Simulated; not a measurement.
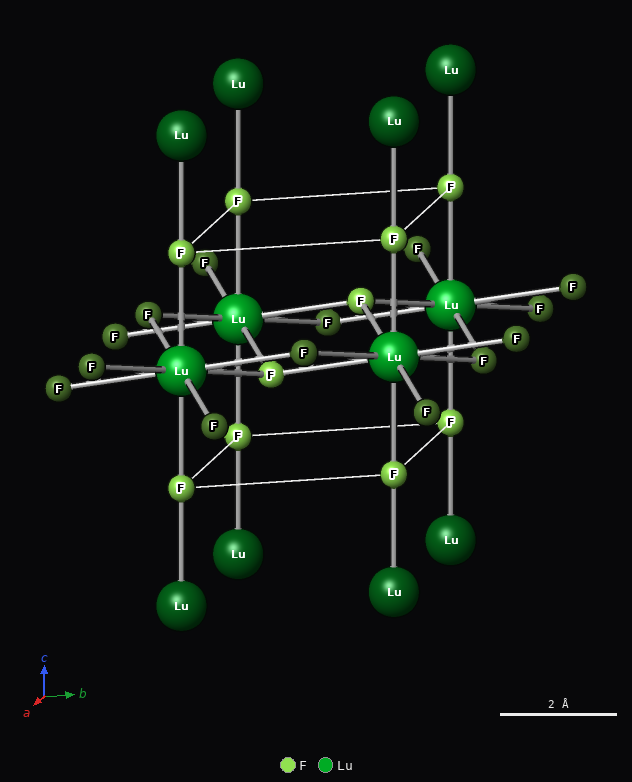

**Figure 1.** The structure as given in the input (ball-and-stick view of the cell of the calculation, seen slightly off an axis; neighbours outside the cell are drawn fainter).

**Single-point calculation of LuF₃**

LuF₃ (P-3m1, 4 atoms in the cell), computed with DFT PBE, scalar-relativistic, plane waves, PAW, no spin polarisation.

The structure derives from a Materials Project entry. Figures and captions count atoms from 1; the log counts them from 0 in places.

## Input
```yaml
crystal:
  lattice:
    - [3.8158859602, 0.0, 0.0]
    - [-1.90794298, 3.3046541795, 0.0]
    - [0.0, 0.0, 4.2071869973]
  atoms:
    - { symbol: F, position: [0.3333333333, 0.6666666667, 0.60998933] }
    - { symbol: F, position: [0.6666666667, 0.3333333333, 0.39001067] }
    - { symbol: F, position: [0.0, 0.0, 0.0] }
    - { symbol: Lu, position: [0.0, 0.0, 0.5] }
basis:
  ecutwfc: 420
  ecutrho_ratio: 4
kpoints:
  mp_grid: { grid: [8, 8, 6] }
hamiltonian:
  xc: pbe
scf:
  occupations: { method: gaussian, width: 0.05 }
output:
  forces: true
  stress: true
  eigenvalues: true
```

Launch command:
```bash
dft run input.yaml --threads 4 --pin off --max-ram 6144MiB --backend cpu --events-out ev --progress --plain --runs-dir out
```

## Output
```
Engine: dft, aarch64-unknown-linux-gnu
Pseudopotentials: kind: paw
Pseudopotential: F, paw, valence charge 7, recommended cutoff 420 eV (normal), F.paw
Pseudopotential: Lu, paw, valence charge 25, recommended cutoff 420 eV (normal), Lu.paw
Functional definition: PBE
  parameter kappa = 0.804
  parameter beta = 0.06672455060314922
  exchange = pbe_x(kappa = kappa, mu = beta*pi^2/3)
  correlation = pbe_c(beta = beta)
Crystal: 4 atoms, lattice volume = 53.053 Å³
Basis set: ecut = 420 eV, 1035 PW (Γ), exchange–correlation on 54×54×60 points (8 copies of the dense FFT grid, shifted against one another)
Bands: 28, of which v1, the nominal top of the filled ones, is band 23 counted from 1 (22 counted from 0)
Symmetry: 12 space group operations
Space group: P-3m1 (ITA 164), of the structure as read, at distance tolerance 3.8e-5 Å
k-points: 50 of 384
Non-local potential: F, projectors of the file, l = 0: 2, l = 1: 2, l = 2: 1
Non-local potential: Lu, projectors of the file, l = 0: 3, l = 1: 2, l = 2: 2, l = 3: 3
PAW form: soft (Blöchl's): semilocal exchange-correlation on the pseudo side does not see the compensation charge
PAW one-centre angular grid: F, 110 points (default); XC on 64 Gauss nodes
PAW one-centre angular grid: Lu, 590 points (default); XC on 64 Gauss nodes
Initial density: superposition of atomic densities (neutral atoms: chi_scale 0, normalization atom), corrected by the library's trained network
Initial wavefunctions: pseudopotential atomic-orbital guess
Functional: x = pbe(κ = 0.804, μ = 0.2195149727645171), c = pbe(β = 0.06672455060314922)
SCF iter   1: F=—  HF=-17164.986247 eV  |F-HF|=—  |Δ(HF+E_count)|=         —  Δρ=1.44e-3  dr2=3.48e-4  ethr=1.77e-3  ⟨swp⟩=5.6  Hψ=7108  notcnv=0
preconditioner: auto → Resta (q_TF=auto, 2.664 Å⁻¹)  ε∞=5.1  [insulator: Δε(μ)=6.810 eV  Ē_g=16.794 eV  σ=0.050 eV  W_gap=1.00  n_scr=20 (ndim 8)  ℏωp=33.8 eV  f_vac=0.218  D(μ)=0.00/eV (n_scr^D=0)  ε∞_Penn≈5.1]
SCF iter   2: F=—  HF=-17164.983485 eV  |F-HF|=—  |Δ(HF+E_count)|=   2.76e-3  Δρ=7.86e-4  dr2=1.16e-4  ethr=7.57e-7  ⟨swp⟩=4.1  Hψ=4769  notcnv=0  defer=8
SCF iter   3: F=—  HF=-17164.983497 eV  |F-HF|=—  |Δ(HF+E_count)|=   1.17e-5  Δρ=4.14e-4  dr2=4.67e-5  ethr=2.52e-7  ⟨swp⟩=2.6  Hψ=2479  notcnv=0
automatic band count: iteration 3 solves 27 bands in place of 28: the levels show a gap, and the empty bands left out lie too high to hold charge; the band table lists the bands solved (type scf.n_extra_bands for more)
SCF iter   4: F=—  HF=-17164.983071 eV  |F-HF|=—  |Δ(HF+E_count)|=   4.26e-4  Δρ=1.55e-4  dr2=1.13e-5  ethr=1.01e-7  ⟨swp⟩=2.4  Hψ=2815  notcnv=0
SCF iter   5: F=—  HF=-17164.983066 eV  |F-HF|=—  |Δ(HF+E_count)|=   5.32e-6  Δρ=8.88e-5  dr2=2.49e-6  ethr=2.46e-8  ⟨swp⟩=3.0  Hψ=3047  notcnv=0
SCF iter   6: F=—  HF=-17164.983066 eV  |F-HF|=—  |Δ(HF+E_count)|=   3.38e-7  Δρ=4.68e-5  dr2=1.05e-6  ethr=5.42e-9  ⟨swp⟩=2.4  Hψ=2538  notcnv=0
SCF iter   7: F=-17164.983066 eV  HF=-17164.983066 eV  |F-HF|=1.52e-8  |Δ(HF+E_count)|=   2.85e-7  Δρ=1.22e-5  dr2=5.31e-8  ethr=2.17e-10  ⟨swp⟩=7.2  Hψ=9304  notcnv=0
SCF 1 converged in 7 iterations: F = -17164.983066 eV  dr2 = 5.31e-8
  greatest PAW one-centre occupation: 0.998 electrons in one spin orbital (limit 2), on the Lu atom at site 3 (counted from 0), in its partial waves of l = 3
```

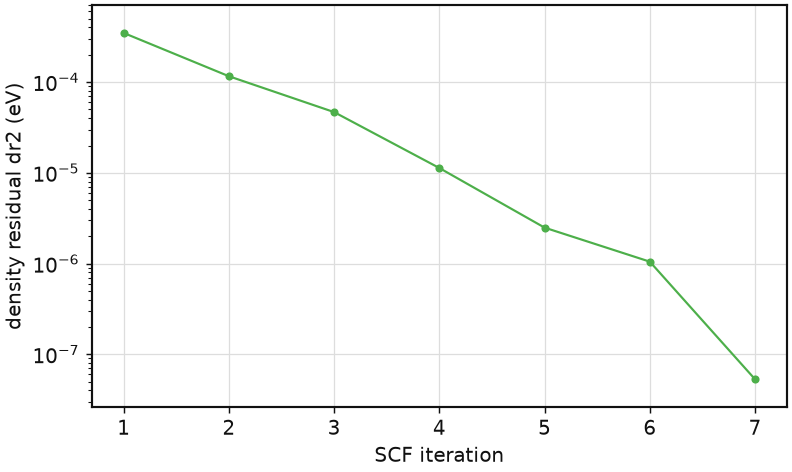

**Figure 2.** Convergence of the self-consistent field: density residual dr2 against the SCF iteration. The residual falls at every step.

```
SCF converged after 7 iterations
Free energy (F): -17164.983066 eV
Harris-Foulkes:  -17164.983066 eV  (|F-HF|=1.52e-8)
Internal energy: -17164.983066 eV  (E = F + TS)
E sigma→0 (E₀):  -17164.983066 eV
Fermi energy:    9.726382 eV
--- Per-component energies (eV) ---
  E_band       = -133.396731
  E_kinetic    = 1041.735020
  E_local      = -9183.647184  (includes V_loc(G=0)·N_el)
  E_nonlocal   = 798.890499
  E_hartree    = 3811.304074
  E_xc         = -459.387247
  E_vxc        = -567.521028  (∫ρ·V_xc dr)
  E_paw        = -7976.602816  (= ΣΔE_a)
  E_vpaw       = 154.550342  (= ΣTr[D̂ρ^β])
  E_aug_tail   = 0.006155  (compensation charges beyond the density's cutoff)
  E_ewald      = -5197.281567
  E_smearing   = -0.000000  (= −TS)
  E_closure    = -0.000000  (closes the sum)
  Σ components = -17164.983066   (vs F -17164.983066, Δ=0.00e0)
--- Forces (eV/Å), atoms counted from 1 ---
  atom   1  F      0.00000000     0.00000000     0.25554824
  atom   2  F     -0.00000000     0.00000000    -0.25554824
  atom   3  F     -0.00000000    -0.00000000     0.00000000
  atom   4  Lu    -0.00000000     0.00000000     0.00000000
  max |Σ_I F_I| component: 5.55e-17 eV/Å
--- Stress (GPa, compression-positive) ---
        9.672466       0.000000       0.000000
        0.000000       9.672466       0.000000
        0.000000      -0.000000      10.276827
  P = ⅓ Tr σ = 9.8739 GPa (98.739 kbar)
--- Band table (eV; the first three rows and the last of 50) ---
  k-point 0: bands = ["-46.0473", "-17.0150", "-16.7924", "-16.7924", "-15.3337", "-14.3488", "-13.9618", "1.9615", "1.9615", "3.7583", "4.2080", "4.2453", "4.4145", "4.4145", "4.6998", "4.6998", "5.4274", "5.5523", "5.5610", "5.5610", "5.9592", "5.9592", "6.1728", "13.1305", "14.2857", "14.2857", "17.2388"]
  k-point 1: bands = ["-46.0469", "-17.2774", "-16.7909", "-16.7909", "-15.3072", "-14.0806", "-13.8571", "1.9589", "1.9589", "3.4534", "3.9970", "4.3719", "4.4332", "4.4332", "4.6891", "4.6891", "5.4274", "5.5419", "5.5419", "5.5450", "5.8888", "5.8888", "5.9331", "13.5347", "14.5264", "14.5264", "17.5830"]
  k-point 2: bands = ["-46.0461", "-17.6708", "-16.7881", "-16.7881", "-15.2841", "-14.0155", "-13.2614", "1.9535", "1.9535", "2.7077", "3.8404", "4.4142", "4.4894", "4.4894", "4.6538", "4.6538", "5.4274", "5.4773", "5.4773", "5.5218", "5.6606", "5.7799", "5.7799", "14.5297", "15.0151", "15.0151", "17.1517"]
  k-point 49: bands = ["-46.0365", "-17.7424", "-17.6273", "-17.3067", "-14.0842", "-13.7789", "-12.9610", "1.8210", "2.5546", "2.6986", "2.8461", "4.2789", "4.3613", "4.5970", "4.8874", "5.0464", "5.4466", "5.4538", "5.4595", "5.5085", "5.5262", "5.5712", "6.0684", "14.8570", "14.9413", "15.9060", "16.3968"]
```

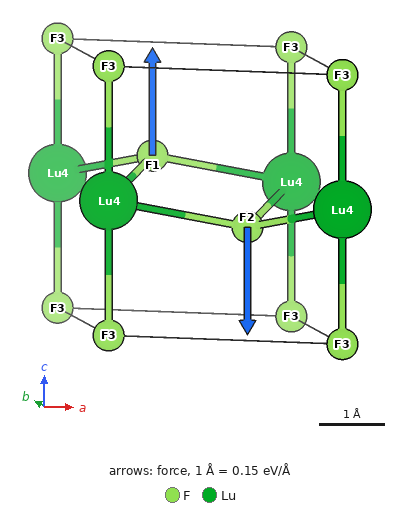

**Figure 3.** Forces on the atoms as blue arrows (ball-and-stick view of the cell of the calculation, seen slightly off an axis; atoms are numbered from 1 in the order of the input). The largest act on F1, F2 (0.26 eV/Å). The geometry is not a stationary point of this energy.

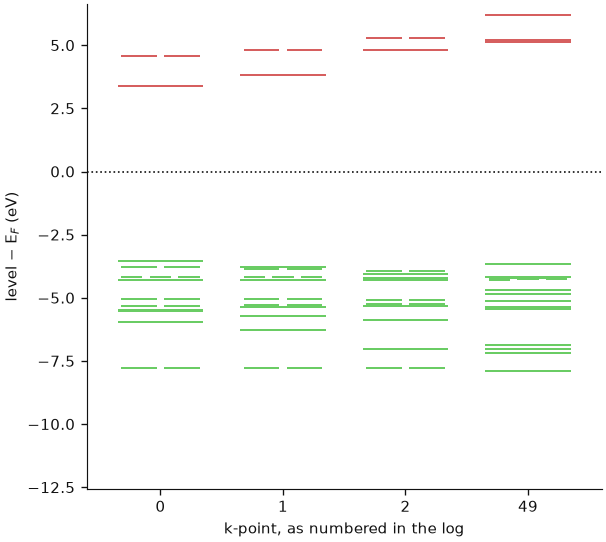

**Figure 4.** Kohn–Sham levels near the Fermi level (dotted) at the few k-points that the log prints; levels within 0.02 eV of each other stand side by side. Among these points the highest filled and lowest empty levels are 6.96 eV apart; the gap on the full mesh, 6.81 eV, has an edge at a point that isn't printed.

## Key numbers

| quantity | value |
| --- | --- |
| outcome | converged |
| space group (tolerance 0.01 Å) | P-3m1 (164) |
| electrons treated | 46 |
| free energy | −17164.9831 eV |
| Fermi energy | 9.726 eV |
| gap on the k-point mesh | 6.81 eV |
| pressure | 9.87 GPa |
| largest force (length of the vector) | 0.256 eV/Å |
| hardware | 4 threads of Arm Neoverse V1, 24 GiB of memory available, shared host |
| wall time | 1.4 s (CPU time 4.8 s) |
| peak memory | 0.38 GiB |

## Remarks

The cell is under a pressure of 9.9 GPa at this level, so it is not at its equilibrium volume.
